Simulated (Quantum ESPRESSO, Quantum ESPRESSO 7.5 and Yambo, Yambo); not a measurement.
**BN (P6_3/mmc): one start, several treatments of the self-energy**

How much does the gap of BN (P6_3/mmc) depend on the approximation to the self-energy?

Program: Quantum ESPRESSO 7.5 and Yambo 5.3.0. Level of theory: PBE and many-body steps on it, plane waves. Results are calculated unless marked as measured.

**What was measured.**

- Gap 5.98 eV: direct gap suggested from cathodoluminescence and absorption; cathodoluminescence and optical absorption; bulk crystal (high-quality single crystal, earlier work) (quoted in “Near band gap photoluminescence properties of hexagonal boron nitride”, 2008, arxiv:0804.2760).

## (1) Set-up

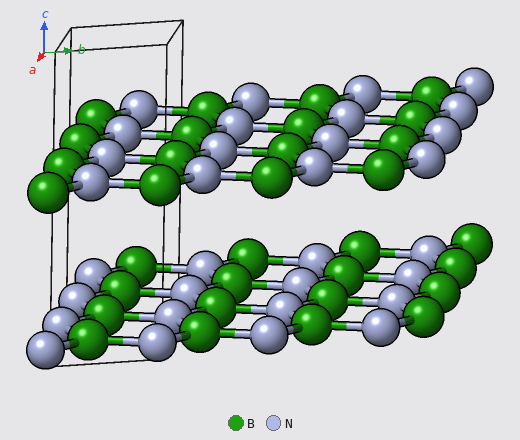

The cell as given, slightly off an axis (boron green, nitrogen light blue). 4×4×1 cells are drawn.

Structure file:

```cif
data_structure
_symmetry_space_group_name_H-M 'P6_3/mmc'
_symmetry_Int_Tables_number 194
_cell_length_a 2.5040
_cell_length_b 2.5040
_cell_length_c 6.6612
_cell_angle_alpha 90.000
_cell_angle_beta 90.000
_cell_angle_gamma 120.000
_cell_volume 36.17
loop_
_atom_site_label
_atom_site_type_symbol
_atom_site_symmetry_multiplicity
_atom_site_Wyckoff_symbol
_atom_site_fract_x
_atom_site_fract_y
_atom_site_fract_z
_atom_site_occupancy
B1 B 2 c 0.33333 0.66667 0.25000 1
N1 N 2 d 0.33333 0.66667 0.75000 1
```

The cell and positions come from the Crystallography Open Database and are kept as given unless a step says otherwise.

## (2) Empty states on the mesh, 6×6×2 mesh, 434 bands

This step: Quantum ESPRESSO 7.5; DFT, PBE, plane waves, norm-conserving pseudopotentials.

The sums over transitions need many empty states on a uniform mesh; this step solves for them.

pw.in

```
&control
  calculation = 'nscf'
  prefix = 'x'
  outdir = 'o'
  pseudo_dir = 'pseudo'
/
&system
  ibrav = 0
  nat = 4
  ntyp = 2
  ecutwfc = 72.0
  nbnd = 434
  force_symmorphic = .true.
/
&electrons
  conv_thr = 1e-9
  electron_maxstep = 80
  diago_full_acc = .true.
  diago_thr_init = 5e-6
/
ATOMIC_SPECIES
  B 10.81 B.upf
  N 14.007 N.upf
CELL_PARAMETERS angstrom
  2.5039900000 0.0000000000 0.0000000000
  -1.2519950000 2.1685189508 0.0000000000
  0.0000000000 0.0000000000 6.6612000000
ATOMIC_POSITIONS crystal
  B 0.3333333333 0.6666666667 0.2500000000
  B 0.6666666667 0.3333333333 0.7500000000
  N 0.3333333333 0.6666666667 0.7500000000
  N 0.6666666667 0.3333333333 0.2500000000
K_POINTS automatic
  6 6 2 0 0 0
```

Run with:

```bash
$ OMP_NUM_THREADS=1 mpirun -n 4 pw.x -nk 4 -in pw.in > pw.out
```

The program printed:

```text
Program PWSCF v.7.5 starts

     This program is part of the open-source Quantum ESPRESSO suite
     for quantum simulation of materials; please cite
         "P. Giannozzi et al., J. Phys.:Condens. Matter 21 395502 (2009);
         "P. Giannozzi et al., J. Phys.:Condens. Matter 29 465901 (2017);
         "P. Giannozzi et al., J. Chem. Phys. 152 154105 (2020);
     in publications or presentations arising from this work. More details at

     Atomic positions and unit cell read from directory:
     o/x.save/

     Message from routine setup:
[...]
k = 0.0000 0.1925 0.0000 (  2533 PWs)   bands (ev):

[...]
85.4592  85.6248  86.7855  87.9078  88.2001  88.5944  88.7066  89.6954
     [... 43 further rows ...]
   284.3636 288.9219 290.2668 290.3788 290.4783 290.7476 291.1213 291.4142
   291.9141 292.1162

          k = 0.0000 0.1925-0.1880 (  2542 PWs)   bands (ev):

     [... further k-points ...]

     highest occupied, lowest unoccupied level (ev):     4.6985    9.0127

     XML data file, pseudopotentials, collected wavefunctions

=------------------------------------------------------------------------------=
   JOB DONE.
=------------------------------------------------------------------------------=
```

Wall time 95 s (4 MPI ranks of Intel Xeon Platinum 8259CL at 2.50GHz (Skylake/Cascade Lake), shared host); peak memory 0.69 GiB; 6.3 min of CPU time.

Numbers from this step:

* gap: 4.314 eV
* k of the valence top: 0.3333, 0.3333, -0.5
* k of the conduction bottom: 0, -0.5, 0
* least direct gap: 4.670 eV
* k points computed: 14
* lowest point of the top converged band, above the valence top: 283.4777 eV

On this mesh the gap is 4.314 eV.

The density comes from a self-consistent run that is not shown.

## (3) Conversion and set-up

This step: Yambo 5.3.0; conversion and set-up on PBE, plane waves, norm-conserving pseudopotentials.

The states are converted to the many-body program's format and the q mesh is built.

Run with:

```bash
$ (cd o/x.save; p2y > p2y.log; mv SAVE ../..); yambo > setup.log
```

The program printed:

```text
 Yambo, version 5.3.0

 [02] CORE Variables Setup
 =========================

  [02.01] Unit cells
  ==================

  Cell kind             :  HCP
  Atoms in the cell     :  B  N
  number of B  atoms    :  2
  number of N  atoms    :  2

  List of atomic masses
  Mass of B     :  10.81000
  Mass of N     :  14.00700

  List of atomic coordinates    : [cc]
  B1       : -0.23659E-09   2.7319       3.1470      order 1
  B2       :  2.365928  1.365969  9.440883  order 2
  N1       : -0.23659E-09   2.7319       9.4409      order 3
[...]
Q [ 1]         [rlu]:  0.000000  0.000000  0.000000
 Q [ 2]         [rlu]:  0.000000  0.000000 -0.500000
 Q [ 3]         [rlu]:  0.45246E-17  0.16667       0.0000
[...]
Q [ 8]         [rlu]: -0.13574E-16 -0.50000     -0.50000
 Q [ 9]         [rlu]:  0.166667  0.166667  0.000000
 Q [10]         [rlu]:  0.166667  0.166667 -0.500000
 Q [11]         [rlu]:  0.166667  0.333333  0.000000
 Q [12]         [rlu]:  0.166667  0.333333 -0.500000
 Q [13]         [rlu]:  0.333333  0.333333  0.000000
 Q [14]         [rlu]:  0.333333  0.333333 -0.500000

  [03.01] X indexes
  =================

   [03.01.01] Sigma indexes
   ========================

 [06] Game Over & Game summary
```

## (4) G0W0, Godby-Needs plasmon pole

Now the one-shot GW correction: screening in the RPA, then the self-energy of the levels asked for.

This step: G0W0 on PBE, plane waves, norm-conserving pseudopotentials.

gw2.in

```
HF_and_locXC
gw0
dyson
ppa
em1d
rim_cut
RandQpts= 1000000
RandGvec= 1 RL
EXXRLvcs= 72 Ry
VXCRLvcs= 288 Ry
Chimod= "HARTREE"
% BndsRnXp
 1 | 182 |
%
NGsBlkXp= 17 Ry
% LongDrXp
 1 | 1 | 1 |
%
% GbndRnge
 1 | 182 |
%
DysSolver= "n"
ExtendOut
PPAPntXp= 27.21138 eV
% QPkrange
 14 | 14 | 7 | 10 |
 7 | 7 | 7 | 10 |
 1 | 1 | 7 | 10 |
%
```

Run with:

```bash
$ OMP_NUM_THREADS=1 mpirun -n 4 yambo -F gw2.in -J gw2 -C gw2 > gw2.log
```

The program printed:

```text
 Yambo, version 5.3.0

 [02] CORE Variables Setup
 =========================

  [... cell, symmetries and grids as in the set-up ...]

  [02.05] Energies & Occupations
  ==============================

  [X] === General ===
  [X] Electronic Temperature                        :  0.000000  0.000000 [eV K]
  [X] Bosonic    Temperature                        :  0.000000  0.000000 [eV K]
  [X] Finite Temperature mode                       : no
  [X] El. density                                   :  0.44236E+24 [cm-3]
  [X] Fermi Level                                   :  4.698546 [eV]

  [X] === Gaps and Widths ===
  [X] Conduction Band Min                           :  4.314160 [eV]
  [X] Valence Band Max                              :  0.000000 [eV]
  [X] Filled Bands                                  :   8
  [X] Empty Bands                                   :     9   434
  [X] Direct Gap                                    :  4.669575 [eV]
  [X] Direct Gap localized at k                     :  14
  [X] Indirect Gap                                  :  4.314160 [eV]
  [X] Indirect Gap between kpts                     :  14   7
  [X] Last valence band width                       :  3.190982 [eV]
  [X] 1st conduction band width                     :  3.840425 [eV]

 [03] Transferred momenta grid and indexing
 ==========================================

 IBZ Q-points                                      :  14
 BZ  Q-points                                      :   72

 K/Q-points units:
 rlu = crystal or reduced units; cc = cartesian coordinates; iku = interal k-units

 Q [ 1]         [rlu]:  0.000000  0.000000  0.000000
 Q [ 2]         [rlu]:  0.000000  0.000000 -0.500000
 Q [ 3]         [rlu]:  0.45246E-17  0.16667       0.0000
 Q [ 4]         [rlu]:  0.45246E-17  0.16667     -0.50000
 Q [ 5]         [rlu]:  0.90491E-17  0.33333       0.0000
 Q [ 6]         [rlu]:  0.90491E-17  0.33333     -0.50000
 Q [ 7]         [rlu]: -0.13574E-16 -0.50000       0.0000
 Q [ 8]         [rlu]: -0.13574E-16 -0.50000     -0.50000
 Q [ 9]         [rlu]:  0.166667  0.166667  0.000000
 Q [10]         [rlu]:  0.166667  0.166667 -0.500000
 Q [11]         [rlu]:  0.166667  0.333333  0.000000
 Q [12]         [rlu]:  0.166667  0.333333 -0.500000
 Q [13]         [rlu]:  0.333333  0.333333  0.000000
 Q [14]         [rlu]:  0.333333  0.333333 -0.500000

 [04] Coloumb potential Random Integration (RIM)
 ===============================================

  [04.01] RIM initialization
  ==========================

  * Diagonal components only detected *

  8 x (sBL volume)        :  0.112915 [a.u.]
  sBZ random points       :  1000000
  Points outside the sBZ  :   7981908
  RL volume               :  1.016236 [a.u.]
  Integrated volume       :  1.018540 [a.u.]

  [04.02] RIM integrals
  =====================

  Gamma point sphere radius             :  0.087673 [a.u.]
  Points outside the sphere             :   800056
  [Int_sBZ(q=0) 1/q^2]*(Vol_sBZ)^(-1/3) =:  7.718302
                                 should be <:  7.795600

  Summary of Coulomb integrals for non-metallic bands |Q|[au] RIM/Bare

  Q [1] 0.100000E-4 0.990085 * Q [2] 0.249574 1.075393
  Q [3] 0.255544 1.053879 * Q [4] 0.357197 1.052688
  Q [9] 0.442616 1.021893 * Q [10] 0.508130 1.021750
  Q [5] 0.511089 1.016956 * Q [6] 0.568770 1.016958
  Q [11] 0.676107 1.010896 * Q [12] 0.720700 1.010784
  Q [7] 0.766633 1.008740 * Q [8] 0.806234 1.008615
  Q [13] 0.885232 1.007388 * Q [14] 0.919741 1.007309

 [05] Dipoles
 ============

  [05.01] Setup: observables and procedures
  =========================================

 [06] Dynamic Dielectric Matrix (PPA)
 ====================================

 [WR./gw2//ndb.pp]---------------------------------------------------------------
  Brillouin Zone Q/K grids (IBZ/BZ)                :   14   72   14   72
  RL vectors                                       :   3391 [WF]
  Coulomb cutoff potential                         : none
  Electronic Temperature                           :  0.000000 [K]
[...]
X poles                                          :  100.0000 [o/o]
  RL vectors in the sum                            :   3391
  [r,Vnl] included                                 : yes
  Field direction                                  :  0.577350E-5  0.577350E-5  0.577350E-5
  BZ energy Double Grid                            : no
  BZ energy DbGd points                            : 0
  BZ Q point size factor                           : -1.000000
  X Optical Averaged directions                    : none

 [07] Local Exchange-Correlation + Non-Local Fock
 ================================================

 [VXC] Plane waves :  20149
 [EXS] Plane waves :  2483

 QP @ state[ 1 ] K range:  1  1
 QP @ state[ 1 ] b range:   7  10
 QP @ state[ 2 ] K range:   7   7
 QP @ state[ 2 ] b range:   7  10
 QP @ state[ 3 ] K range:  14  14
 QP @ state[ 3 ] b range:   7  10

 [xc] Functional : Perdew, Burke & Ernzerhof(X)+Perdew, Burke & Ernzerhof(C)
 [xc] LIBXC used to calculate xc functional
  PP Number of Atomic Species                      :  2
  NLCC RL compoments                               :  20149
  PP Number of Atomic Species                      :  2
  NLCC RL compoments                               :  20149

 [xc] E_xc :  -7.384420 [Ha]
      E_xc :  -14.76884 [Ry]

  Local XC kind (lXC) : Perdew, Burke & Ernzerhof(X)+Perdew, Burke & Ernzerhof(C)
  Non-Local XC kind (nlXC) : Hartree-Fock

  Corrections @ K [1] :  [eV]
 <7|nlXC|7> = -22.66614 -0.16042E-16 <7|lXC|7> = -18.42829  0.000000
 <8|nlXC|8> = -22.66610  0.77237E-17 <8|lXC|8> = -18.42829  0.000000
 <9|nlXC|9> = -4.450487  0.84836E-18 <9|lXC|9> = -8.606222  0.000000
 <10|nlXC|10> = -7.111859  0.90326E-18 <10|lXC|10> = -13.67039  0.000000

  Corrections @ K [7] :  [eV]
 <7|nlXC|7> = -18.53788  0.14235E-16 <7|lXC|7> = -14.85874  0.000000
 <8|nlXC|8> = -19.83872 -0.20797E-16 <8|lXC|8> = -16.38986  0.000000
[...]
Corrections @ K [14] :  [eV]
[...]
<8|nlXC|8> = -19.84805  0.63659E-17 <8|lXC|8> = -16.63092  0.000000
 <9|nlXC|9> = -5.649988 -0.30622E-17 <9|lXC|9> = -10.92032  0.47204E-16
 <10|nlXC|10> = -5.649852  0.20765E-17 <10|lXC|10> = -10.92032  0.000000

  [07.01] Hartree-Fock occupations report
  =======================================

  [Hartree-Fock] === General ===
  [Hartree-Fock] Electronic Temperature             :  0.000000  0.000000 [eV K]
  [Hartree-Fock] Bosonic    Temperature             :  0.000000  0.000000 [eV K]
  [Hartree-Fock] Finite Temperature mode            : no
  [Hartree-Fock] El. density                        :  0.44236E+24 [cm-3]
  [Hartree-Fock] Fermi Level                        :  4.698546 [eV]

  [Hartree-Fock] === Gaps and Widths ===
  [Hartree-Fock] Conduction Band Min                :  4.771942 [eV]
  [Hartree-Fock] Valence Band Max                   : -0.076747 [eV]
  [Hartree-Fock] Filled Bands                       :   8
  [Hartree-Fock] Empty Bands                        :     9   434
  [Hartree-Fock] Direct Gap                         :  4.953946 [eV]
  [Hartree-Fock] Direct Gap localized at k          :  13
  [Hartree-Fock] Indirect Gap                       :  4.848689 [eV]
  [Hartree-Fock] Indirect Gap between kpts          :  13   8
  [Hartree-Fock] Last valence band width            :  5.467195 [eV]
  [Hartree-Fock] 1st conduction band width          :  5.167962 [eV]

 [08] Dyson equation: Newton solver
 ==================================

  [08.01] G0W0 (W PPA)
  ====================

  [  GW  ] Bands range     :    1  182
  [GW/PPA] G damping       :  0.100000 [eV]

  QP @ state[ 1 ] K range:  1  1
  QP @ state[ 1 ] b range:   7  10
  QP @ state[ 2 ] K range:   7   7
  QP @ state[ 2 ] b range:   7  10
  QP @ state[ 3 ] K range:  14  14
  QP @ state[ 3 ] b range:   7  10

   Sc/G bands                                       :    1  182
   Sc/G damping                                     :  0.100000 ev
   Sc bands terminator                              : no
   Sx RL components                                 :  2483

   QP @ state[ 1 ] K range                          :  1  1
   QP @ state[ 1 ] b range                          :   7  10
   QP @ state[ 2 ] K range                          :   7   7
   QP @ state[ 2 ] b range                          :   7  10
   QP @ state[ 3 ] K range                          :  14  14
   QP @ state[ 3 ] b range                          :   7  10
   GF energies kind                                 : Perdew, Burke & Ernzerhof(X)+Perdew, Burke & Ernzerhof(C)
   GF WF`s kind                                     : Perdew, Burke & Ernzerhof(X)+Perdew, Burke & Ernzerhof(C)
   Xs energies kind                                 : Perdew, Burke & Ernzerhof(X)+Perdew, Burke & Ernzerhof(C)
   Xs WF`s kind                                     : Perdew, Burke & Ernzerhof(X)+Perdew, Burke & Ernzerhof(C)

 [11] Game Over & Game summary
```

Numbers from this step:

```yaml
g0w0_gap_on_the_points_computed: 5.744 eV
starting_gap_on_the_mesh: 4.314 eV
k_of_the_valence_top: 0.3333, 0.3333, -0.5
k_of_the_conduction_bottom: 0, -0.5, 0
least_direct_g0w0_gap_on_the_computed_points: 6.215 eV
z_at_the_valence_top: 0.8042
z_at_the_conduction_bottom: 0.8396
```

The gap on the mesh goes from 4.31 eV to 5.74 eV, a correction of +1.43 eV.

(Continued in part 2 of 2.)

[Paths, hosts, dates, memory and timing lines, banners, echoed tables and standing remarks are left out of the program output.]

[Logs are printed without paths, hosts, clocks, repeated set-up lines and the standing remarks that a program may print on its own settings, such as how far it seeks lower states.]

[Runs of the session that timed out or met a known fault of the program may be left out.]

[Hosts, paths, dates, database ids (printed as entryN), source tags and the programs' standing remarks are cut or masked in the printed files.]
